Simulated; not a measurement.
# P3H (triplet): one geometry, many settings at a displaced geometry (v1)

Aim: run P3H (triplet) at one geometry under a spread of methods and options, and see what each costs and gives.

Program: an electronic-structure code, Gaussian basis. Level of theory: the settings change from run to run. These are calculated values, not measurements.

24 further runs of the same task are left out: 2 for a known fault of the program, 8 that didn't finish, 14 set aside as unsound or not needed. Runs told in other sessions of the task aren't counted.

## 1. The system

The geometry is a PBE0/def2-TZVP stationary point (not a proven minimum) with its atoms shifted at random (size 0.040 Å).

4 atoms, charge 0, spin multiplicity 3.

Atoms are counted from 1 here; the program's logs count them from 0.

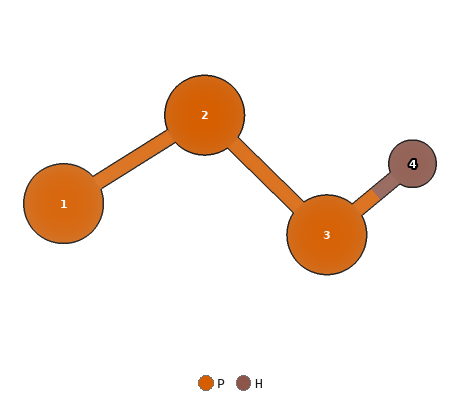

The structure; phosphorus orange, hydrogen brown; atoms are numbered from 1 in the order of the file.

## 2. HF (ROHF)/cc-pVDZ

in.yaml reads:

```yaml
crystal:
  periodic: [false, false, false]
  atoms:
    - {symbol: P, position_ang: [-0.014670, -0.429388, 1.646396]}
    - {symbol: P, position_ang: [-0.015503, 0.852815, 0.044902]}
    - {symbol: P, position_ang: [0.032461, -0.440958, -1.608143]}
    - {symbol: H, position_ang: [-0.070316, 0.538735, -2.555322]}
basis:
  gaussian: {orbitals: cc-pVDZ}
magnetization: {spin_polarized: false, initial_magnetization: 2}
hamiltonian: {xc: hf, pseudopotentials: {relativity: none}}
output: {orbitals: {seedname: orbitals}}
```

The run is started by

```
$ dft run in.yaml --threads 1 --pin off --events-out ev --progress --plain --max-ram 2393MiB
```

Log:

```text
Functional definition: HF
  name "HF"
  cite "Fock, Z. Phys. 61, 126 (1930) doi:10.1007/BF01340294"
  parent pbe
  exchange = exact_x
  correlation = 0
623 factors; integrals over basis functions are off by at most 1.1e-3 eV
mean field evaluation 1: about -27829.2486 eV, gradient 9.4e0 eV
mean field evaluation 2: about -27829.2589 eV, gradient 9.4e0 eV
mean field evaluation 4: about -27830.1229 eV, gradient 2.3e0 eV
mean field evaluation 8: about -27830.1863 eV, gradient 1.5e-1 eV
mean field evaluation 16: about -27830.2131 eV, gradient 2.2e-1 eV
mean field evaluation 32: about -27828.7579 eV, gradient 7.4e0 eV
mean field evaluation 64: about -27829.3349 eV, gradient 5.9e0 eV
mean field evaluation 96: about -27827.3836 eV, gradient 4.2e0 eV
mean field evaluation 128: about -27828.4130 eV, gradient 4.7e0 eV
mean field evaluation 160: about -27830.2468 eV, gradient 4.4e-1 eV
mean field -27830.26040563 eV, -1022.7432058789 hartree, gradient 7.9e-5 eV, S^2 2.000000; 4 other end points of the search recorded, 0 dependent functions left out
reference -27830.26040563 eV, -1022.7432058789 hartree; 24, 22 occupied and 35, 37 virtual orbitals, 623 factors
Total energy: -27830.26040563 eV, -1022.7432058789 hartree
```

It took 3.1 s on 1 thread of Arm Neoverse V1, shared host.

## 3. CCSD on ROHF/cc-pVDZ

Changes to in.yaml since step 2:

```diff
@@ -10,3 +10,2 @@
 magnetization: {spin_polarized: false, initial_magnetization: 2}
-hamiltonian: {xc: hf, pseudopotentials: {relativity: none}}
-output: {orbitals: {seedname: orbitals}}
+correlation: {method: ccsd, electrons: outside_noble_gas}
```

Same command.

Log, cut to the lines that bear on the results:

```text
Functional definition: HF
  name "HF"
  cite "Fock, Z. Phys. 61, 126 (1930) doi:10.1007/BF01340294"
  parent pbe
[...]
623 factors; integrals over basis functions are off by at most 1.1e-3 eV
[...]
mean field -27830.26040563 eV, -1022.7432058789 hartree, gradient 5.4e-6 eV, S^2 2.000000; 9 other end points of the search recorded, 0 dependent functions left out
[...]
determinant -27830.26040563 eV, -1022.7432058789 hartree, with singles and doubles -27840.21233872 eV, -1023.1089326742 hartree
determinant -27830.21650149 eV, -1022.7415924314 hartree, with singles and doubles -27840.21611712 eV, -1023.1090715278 hartree
determinant -27830.18660504 eV, -1022.7404937571 hartree, with singles and doubles -27840.22779920 eV, -1023.1095008363 hartree
determinant -27828.21035754 eV, -1022.6678680012 hartree, with singles and doubles -27838.03082473 eV, -1023.0287635137 hartree
determinant -27827.01278319 eV, -1022.6238579556 hartree, with singles and doubles -27837.57830094 eV, -1023.0121335712 hartree
determinant -27830.26040563 eV, -1022.7432058789 hartree, with singles and doubles -27840.21964149 eV, -1023.1092010461 hartree
determinant -27830.21650149 eV, -1022.7415924314 hartree, with singles and doubles -27840.22204385 eV, -1023.1092893313 hartree
determinant -27830.18660504 eV, -1022.7404937571 hartree, with singles and doubles -27840.22844807 eV, -1023.1095246820 hartree
15 core orbitals not correlated: weight in the atoms' cores, before any rotation towards them, 1.000 or more for the frozen orbitals, at most 0.000 for the correlated occupied ones
reference -27830.18660504 eV, -1022.7404937571 hartree; 9, 7 occupied and 35, 37 virtual orbitals, 623 factors
second order -8.72020454 eV of doubles, -0.23993518 eV of singles
cycle   1  -10.04184138 eV  change    1.7e-6 eV  update   4.2e-6
Total energy: -27840.22844641 eV, -1023.1095246210 hartree
```

Run time: 18 s. Hardware: 1 thread of Arm Neoverse V1, shared host.

From the report: correlation -10.0418 eV; T1 0.041; largest double amplitude 0.12.

## 4. CCSD on ROHF/6-31G*

Changes to in.yaml since step 3:

```diff
@@ -8,4 +8,6 @@
 basis:
-  gaussian: {orbitals: cc-pVDZ}
+  gaussian: {orbitals: "6-31G*"}
 magnetization: {spin_polarized: false, initial_magnetization: 2}
 correlation: {method: ccsd, electrons: outside_noble_gas}
+scf: {lower_state_search: full}
+output: {forces: true}
```

Launched as before.

Log, cut to the lines that bear on the results:

```text
Functional definition: HF
  name "HF"
  cite "Fock, Z. Phys. 61, 126 (1930) doi:10.1007/BF01340294"
  parent pbe
[...]
531 factors; integrals over basis functions are off by at most 8.3e-4 eV
[...]
mean field -27828.60516405 eV, -1022.6823768726 hartree, gradient 2.4e-6 eV, S^2 2.000000; 15 other end points of the search recorded, 0 dependent functions left out
[...]
determinant -27828.60516405 eV, -1022.6823768726 hartree, with singles and doubles -27837.80944451 eV, -1023.0206279406 hartree
determinant -27828.55190964 eV, -1022.6804198093 hartree, with singles and doubles -27837.81316673 eV, -1023.0207647300 hartree
determinant -27828.51984791 eV, -1022.6792415625 hartree, with singles and doubles -27837.82624089 eV, -1023.0212451965 hartree
determinant -27826.59402753 eV, -1022.6084689689 hartree, with singles and doubles -27835.60946434 eV, -1022.9397801608 hartree
[...]
15 core orbitals not correlated: weight in the atoms' cores, before any rotation towards them, 1.000 or more for the frozen orbitals, at most 0.000 for the correlated occupied ones
reference -27828.51984791 eV, -1022.6792415625 hartree; 9, 7 occupied and 35, 37 virtual orbitals, 531 factors
second order -7.96142945 eV of doubles, -0.24346159 eV of singles
cycle   1  -9.30690877 eV  change    1.6e-6 eV  update   3.7e-6
[...]
cycle   3  -9.30690947 eV  change   -1.7e-6 eV  update   1.4e-6
[...]
Total energy: -27837.82675738 eV, -1023.0212641770 hartree
Atom 0 at    -0.014670    -0.429388     1.646396 Å, force     0.030102    -0.409129     0.501100 eV/Å
Atom 1 at    -0.015503     0.852815     0.044902 Å, force    -0.049849     0.745283    -0.204723 eV/Å
Atom 2 at     0.032461    -0.440958    -1.608143 Å, force     0.095504    -1.522211     0.687478 eV/Å
Atom 3 at    -0.070316     0.538735    -2.555322 Å, force    -0.075757     1.186057    -0.983855 eV/Å
Dipole moment:    -0.004482     0.047705    -0.160252 e Å
```

It took 22 s on 1 thread of Arm Neoverse V1, shared host.

From the report: correlation -9.3069 eV; T1 0.042; largest double amplitude 0.12.

## 5. CCSDT(Q) on UHF/6-31G

in.yaml reads:

```yaml
crystal:
  periodic: [false, false, false]
  atoms:
    - {symbol: P, position_ang: [-0.014670, -0.429388, 1.646396]}
    - {symbol: P, position_ang: [-0.015503, 0.852815, 0.044902]}
    - {symbol: P, position_ang: [0.032461, -0.440958, -1.608143]}
    - {symbol: H, position_ang: [-0.070316, 0.538735, -2.555322]}
basis:
  gaussian: {orbitals: 6-31G}
magnetization: {spin_polarized: true, initial_magnetization: 2}
correlation: {method: ccsdt_q, electrons: outside_noble_gas}
scf: {lower_state_search: light}
```

The command is unchanged.

Log, cut to the lines that bear on the results:

```text
Functional definition: HF
  name "HF"
  cite "Fock, Z. Phys. 61, 126 (1930) doi:10.1007/BF01340294"
  parent pbe
[...]
836 factors; integrals over basis functions are off by at most 8.3e-8 eV
[...]
mean field -27826.56470864 eV, -1022.6073915197 hartree, gradient 2.4e-6 eV, S^2 2.457965; 2 other end points of the search recorded, 0 dependent functions left out
determinant -27826.56470864 eV, -1022.6073915197 hartree, with singles and doubles -27830.80415280 eV, -1022.7631882189 hartree
determinant -27823.97499598 eV, -1022.5122213345 hartree, with singles and doubles -27828.67170342 eV, -1022.6848221497 hartree
15 core orbitals not correlated: weight in the atoms' cores, before any rotation towards them, 1.000 or more for the frozen orbitals, at most 0.000 for the correlated occupied ones
reference -27826.56470864 eV, -1022.6073915197 hartree; 9, 7 occupied and 17, 19 virtual orbitals, 836 factors
second order -3.20772245 eV of doubles, -0.00000000 eV of singles
cycle   1  -3.68199357 eV  change   -4.7e-1 eV  update   1.0e-1
[...]
cycle  22  -4.40867229 eV  change    4.4e-7 eV  update   1.6e-6
perturbative correction -0.01891204 eV, -0.0006950045 hartree
Total energy: -27830.99229297 eV, -1022.7701022427 hartree
```

It took 24 s on 1 thread of Arm Neoverse V1, shared host; peak memory 0.3 GiB.

From the report: ⟨S²⟩ of the determinant 2.458 (pure triplet: 2.00); correlation -4.4276 eV; T1 0.053; largest double amplitude 0.17.

## 6. BCCD(T) on ROHF/6-31G*

Changes to in.yaml since step 5:

```diff
@@ -8,5 +8,6 @@
 basis:
-  gaussian: {orbitals: 6-31G}
-magnetization: {spin_polarized: true, initial_magnetization: 2}
-correlation: {method: ccsdt_q, electrons: outside_noble_gas}
+  gaussian: {orbitals: "6-31G*"}
+magnetization: {spin_polarized: false, initial_magnetization: 2}
+correlation: {method: bccd_t, electrons: valence}
 scf: {lower_state_search: light}
+output: {forces: true}
```

The command is unchanged.

Log, cut to the lines that bear on the results:

```text
Functional definition: HF
  name "HF"
  cite "Fock, Z. Phys. 61, 126 (1930) doi:10.1007/BF01340294"
  parent pbe
[...]
531 factors; integrals over basis functions are off by at most 8.3e-4 eV
[...]
mean field -27828.60516405 eV, -1022.6823768726 hartree, gradient 2.4e-6 eV, S^2 2.000000; 9 other end points of the search recorded, 0 dependent functions left out
[...]
determinant -27828.60516405 eV, -1022.6823768726 hartree, with singles and doubles -27837.80944451 eV, -1023.0206279406 hartree
determinant -27828.55190964 eV, -1022.6804198093 hartree, with singles and doubles -27837.81316673 eV, -1023.0207647300 hartree
determinant -27828.51984791 eV, -1022.6792415625 hartree, with singles and doubles -27837.82624089 eV, -1023.0212451965 hartree
determinant -27826.59402753 eV, -1022.6084689689 hartree, with singles and doubles -27835.60946434 eV, -1022.9397801608 hartree
[...]
15 core orbitals not correlated: weight in the atoms' cores, before any rotation towards them, 1.000 or more for the frozen orbitals, at most 0.000 for the correlated occupied ones
reference -27828.51984791 eV, -1022.6792415625 hartree; 9, 7 occupied and 35, 37 virtual orbitals, 531 factors
second order -7.96142945 eV of doubles, -0.24346159 eV of singles
cycle   1  -9.31642899 eV  change   -9.5e-3 eV  update   1.6e-2
[...]
cycle  16  -9.31144468 eV  change   -8.4e-7 eV  update   1.6e-6
perturbative correction -0.42790971 eV, -0.0157253919 hartree
[...]
Total energy: -27838.25920230 eV, -1023.0371562348 hartree
Atom 0 at    -0.014670    -0.429388     1.646396 Å, force     0.027708    -0.460017     0.600739 eV/Å
Atom 1 at    -0.015503     0.852815     0.044902 Å, force    -0.049478     0.844668    -0.204873 eV/Å
Atom 2 at     0.032461    -0.440958    -1.608143 Å, force     0.104060    -1.605535     0.623997 eV/Å
Atom 3 at    -0.070316     0.538735    -2.555322 Å, force    -0.082290     1.220884    -1.019863 eV/Å
Dipole moment:    -0.004418     0.050407    -0.165457 e Å
```

It took 27 s on 1 thread of Arm Neoverse V1, shared host; peak memory 0.26 GiB.

From the report: correlation -9.7394 eV; largest double amplitude 0.12.

## 7. NEVPT4(SD)(4,4)/STO-3G

Changes to in.yaml since step 6:

```diff
@@ -8,6 +8,4 @@
 basis:
-  gaussian: {orbitals: "6-31G*"}
+  gaussian: {orbitals: STO-3G}
 magnetization: {spin_polarized: false, initial_magnetization: 2}
-correlation: {method: bccd_t, electrons: valence}
-scf: {lower_state_search: light}
-output: {forces: true}
+correlation: {method: fic_nevpt4_sd, electrons: outside_noble_gas, active_space: {window: {electrons: 4, orbitals: 4}, states: [{multiplicity: 3, weights: [1, 1, 1, 1]}], root: 0}}
```

The command is unchanged.

Log, cut to the lines that bear on the results:

```text
Functional definition: HF
  name "HF"
  cite "Fock, Z. Phys. 61, 126 (1930) doi:10.1007/BF01340294"
  parent pbe
[...]
487 factors; integrals over basis functions are off by at most 2.6e-8 eV
[...]
mean field -27516.92158275 eV, -1011.2282165266 hartree, gradient 3.0e-6 eV, S^2 2.000000; 8 other end points of the search recorded, 0 dependent functions left out
reference -27516.92158275 eV, -1011.2282165266 hartree; 24, 22 occupied and 4, 6 virtual orbitals, 487 factors
state -27518.74495233 eV, -1011.2952241230 hartree
state -27517.14628465 eV, -1011.2364741691 hartree
state -27515.55442288 eV, -1011.1779743283 hartree
state -27515.11066708 eV, -1011.1616666033 hartree
state -27518.74495233 eV, -1011.2952241230 hartree; corrected -27521.02845247 eV, -1011.3791412053 hartree
state -27517.14628465 eV, -1011.2364741691 hartree; corrected -27519.12666868 eV, -1011.3092519399 hartree
state -27515.55442288 eV, -1011.1779743283 hartree; corrected -27517.66060677 eV, -1011.2553751584 hartree
state -27515.11066708 eV, -1011.1616666033 hartree; corrected -27516.91946090 eV, -1011.2281385502 hartree
Total energy: -27521.02845247 eV, -1011.3791412053 hartree
```

Run time: 1.4 s. Hardware: 1 thread of Arm Neoverse V1, shared host.

From the report: 36 determinants; active occupations (of the averaged states) 1.36, 1.02, 0.91, 0.72.

## 8. BCCD on UHF/6-31G*

in.yaml reads:

```yaml
crystal:
  periodic: [false, false, false]
  atoms:
    - {symbol: P, position_ang: [-0.014670, -0.429388, 1.646396]}
    - {symbol: P, position_ang: [-0.015503, 0.852815, 0.044902]}
    - {symbol: P, position_ang: [0.032461, -0.440958, -1.608143]}
    - {symbol: H, position_ang: [-0.070316, 0.538735, -2.555322]}
basis:
  gaussian: {orbitals: "6-31G*", fitting: {mean_field: def2-universal-jkfit}}
magnetization: {spin_polarized: true, initial_magnetization: 2}
correlation: {method: bccd, electrons: valence}
```

The command is unchanged.

Log, cut to the lines that bear on the results:

```text
Functional definition: HF
  name "HF"
  cite "Fock, Z. Phys. 61, 126 (1930) doi:10.1007/BF01340294"
  parent pbe
[...]
402 factors; integrals over basis functions are off by at most 7.6e-2 eV
[...]
mean field -27829.50224628 eV, -1022.7153440367 hartree, gradient 2.3e-6 eV, S^2 2.454436; 2 other end points of the search recorded, 0 dependent functions left out
determinant -27829.50224628 eV, -1022.7153440367 hartree, with singles and doubles -27837.85827825 eV, -1023.0224225475 hartree
determinant -27826.83973287 eV, -1022.6174984736 hartree, with singles and doubles -27835.61415991 eV, -1022.9399527198 hartree
15 core orbitals not correlated: weight in the atoms' cores, before any rotation towards them, 1.000 or more for the frozen orbitals, at most 0.000 for the correlated occupied ones
reference -27829.50224628 eV, -1022.7153440367 hartree; 9, 7 occupied and 35, 37 virtual orbitals, 402 factors
second order -6.89773288 eV of doubles, -0.00000000 eV of singles
cycle   1  -8.33504866 eV  change    2.1e-2 eV  update   2.6e-2
[...]
cycle  13  -8.32845439 eV  change   -8.2e-7 eV  update   1.3e-5
Total energy: -27837.83070067 eV, -1023.0214090904 hartree
```

It took 6.5 s on 1 thread of Arm Neoverse V1, shared host.

From the report: ⟨S²⟩ of the determinant 2.454 (pure triplet: 2.00); correlation -8.3285 eV; largest double amplitude 0.12.

## 9. CCSD(T) on UHF/cc-pVDZ

Changes to in.yaml since step 8:

```diff
@@ -8,4 +8,4 @@
 basis:
-  gaussian: {orbitals: "6-31G*", fitting: {mean_field: def2-universal-jkfit}}
+  gaussian: {orbitals: cc-pVDZ}
 magnetization: {spin_polarized: true, initial_magnetization: 2}
-correlation: {method: bccd, electrons: valence}
+correlation: {method: ccsd_t, electrons: valence}
```

Launched as before.

Log, cut to the lines that bear on the results:

```text
Functional definition: HF
  name "HF"
  cite "Fock, Z. Phys. 61, 126 (1930) doi:10.1007/BF01340294"
  parent pbe
[...]
623 factors; integrals over basis functions are off by at most 1.1e-3 eV
[...]
mean field -27831.13346657 eV, -1022.7752902767 hartree, gradient 2.9e-6 eV, S^2 2.436707; 2 other end points of the search recorded, 0 dependent functions left out
determinant -27831.13346657 eV, -1022.7752902767 hartree, with singles and doubles -27840.26472459 eV, -1023.1108578196 hartree
determinant -27828.48614206 eV, -1022.6780028953 hartree, with singles and doubles -27838.03662124 eV, -1023.0289765315 hartree
15 core orbitals not correlated: weight in the atoms' cores, before any rotation towards them, 1.000 or more for the frozen orbitals, at most 0.000 for the correlated occupied ones
reference -27831.13346657 eV, -1022.7752902767 hartree; 9, 7 occupied and 35, 37 virtual orbitals, 623 factors
second order -7.65966395 eV of doubles, -0.00000000 eV of singles
cycle   1  -9.13266943 eV  change   -1.4e-3 eV  update   2.7e-3
[...]
cycle   9  -9.13773703 eV  change   -6.5e-7 eV  update   1.7e-5
perturbative correction -0.40108057 eV, -0.0147394390 hartree
Total energy: -27840.67228417 eV, -1023.1258353576 hartree
```

Run time: 7.5 s. Hardware: 1 thread of Arm Neoverse V1, shared host.

From the report: ⟨S²⟩ of the determinant 2.437 (pure triplet: 2.00); correlation -9.5388 eV; T1 0.045; largest double amplitude 0.11.

## 10. CCSD(T) on ROHF/STO-3G

Changes to in.yaml since step 9:

```diff
@@ -8,4 +8,5 @@
 basis:
-  gaussian: {orbitals: cc-pVDZ}
-magnetization: {spin_polarized: true, initial_magnetization: 2}
-correlation: {method: ccsd_t, electrons: valence}
+  gaussian: {orbitals: STO-3G}
+magnetization: {spin_polarized: false, initial_magnetization: 2}
+correlation: {method: ccsd_t, electrons: valence, diis_vectors: 12}
+output: {forces: true}
```

Same command.

Log, cut to the lines that bear on the results:

```text
Functional definition: HF
  name "HF"
  cite "Fock, Z. Phys. 61, 126 (1930) doi:10.1007/BF01340294"
  parent pbe
[...]
300 factors; integrals over basis functions are off by at most 1.8e-5 eV
[...]
mean field -27516.92149537 eV, -1011.2282133157 hartree, gradient 3.4e-6 eV, S^2 2.000000; 5 other end points of the search recorded, 0 dependent functions left out
[...]
determinant -27516.92149537 eV, -1011.2282133157 hartree, with singles and doubles -27521.06071178 eV, -1011.3803267130 hartree
determinant -27516.88270042 eV, -1011.2267876273 hartree, with singles and doubles -27521.06284826 eV, -1011.3804052270 hartree
determinant -27516.70848854 eV, -1011.2203854590 hartree, with singles and doubles -27521.08485037 eV, -1011.3812137896 hartree
determinant -27515.16489938 eV, -1011.1636596035 hartree, with singles and doubles -27518.30579623 eV, -1011.2790854339 hartree
[...]
unrestricted determinant -27518.50426507 eV, -1011.2863790293 hartree, S^2 2.6547
15 core orbitals not correlated: weight in the atoms' cores, before any rotation towards them, 1.000 or more for the frozen orbitals, at most 0.000 for the correlated occupied ones
reference -27516.70848854 eV, -1011.2203854590 hartree; 9, 7 occupied and 4, 6 virtual orbitals, 300 factors
second order -3.20475895 eV of doubles, -0.32249095 eV of singles
cycle   1  -4.38285777 eV  change   -2.3e-7 eV  update   1.4e-6
perturbative correction -0.06350386 eV, -0.0023337238 hartree
[...]
Total energy: -27521.15485018 eV, -1011.3837862352 hartree
Atom 0 at    -0.014670    -0.429388     1.646396 Å, force     0.037040    -0.569457     0.560051 eV/Å
Atom 1 at    -0.015503     0.852815     0.044902 Å, force    -0.062695     1.013710    -0.375473 eV/Å
Atom 2 at     0.032461    -0.440958    -1.608143 Å, force     0.108132    -1.803559     0.821684 eV/Å
Atom 3 at    -0.070316     0.538735    -2.555322 Å, force    -0.082478     1.359305    -1.006262 eV/Å
Dipole moment:    -0.000892     0.024695    -0.015990 e Å
```

Wall time 2.5 s (1 thread of Arm Neoverse V1, shared host).

From the report: correlation -4.4464 eV; T1 0.044; largest double amplitude 0.23.

## 11. All runs side by side

Where basis and cores are those of an earlier RCCSDT(Q)/cc-pVDZ run (-27840.7859 eV), and the records show the same count of frozen orbitals and kind of state, the miss against it is given; a blank cell means that this couldn't be shown.

| level | correlated | functions | energy (eV) | from RCCSDT(Q) (meV) | time |
| --- | --- | --- | --- | --- | --- |
| HF (ROHF)/cc-pVDZ |  | 59 | -27830.2604 |  | 3.1 s |
| CCSD on ROHF/cc-pVDZ | outside noble gas | 59 | -27840.2284 | 557.4 | 18 s |
| CCSD on ROHF/6-31G* | outside noble gas | 59 | -27837.8268 |  | 22 s |
| CCSDT(Q) on UHF/6-31G | outside noble gas | 41 | -27830.9923 |  | 24 s |
| BCCD(T) on ROHF/6-31G* | valence | 59 | -27838.2592 |  | 27 s |
| NEVPT4(SD)(4,4)/STO-3G (lowest root of an average) | outside noble gas | 28 | -27521.0285 |  | 1.4 s |
| BCCD on UHF/6-31G* | valence | 59 | -27837.8307 |  | 6.5 s |
| CCSD(T) on UHF/cc-pVDZ | valence | 59 | -27840.6723 | 113.6 | 7.5 s |
| CCSD(T) on ROHF/STO-3G | valence | 28 | -27521.1549 |  | 2.5 s |

## 12. Outcome

| quantity | value |
| --- | --- |
| runs | 9 |
| quickest | NEVPT4(SD)(4,4)/STO-3G (lowest root of an average), 1.4 s |
| slowest | BCCD(T) on ROHF/6-31G*, 27 s |

**Reading.** Total energies in different bases, with other cores or another treatment of relativity can't be set against each other. BCCD(T) on ROHF/6-31G* took 19 times as long as NEVPT4(SD)(4,4)/STO-3G (lowest root of an average); the jobs differ in more than the method. Among the correlated runs with a miss given, it spans +114 to +557 meV.
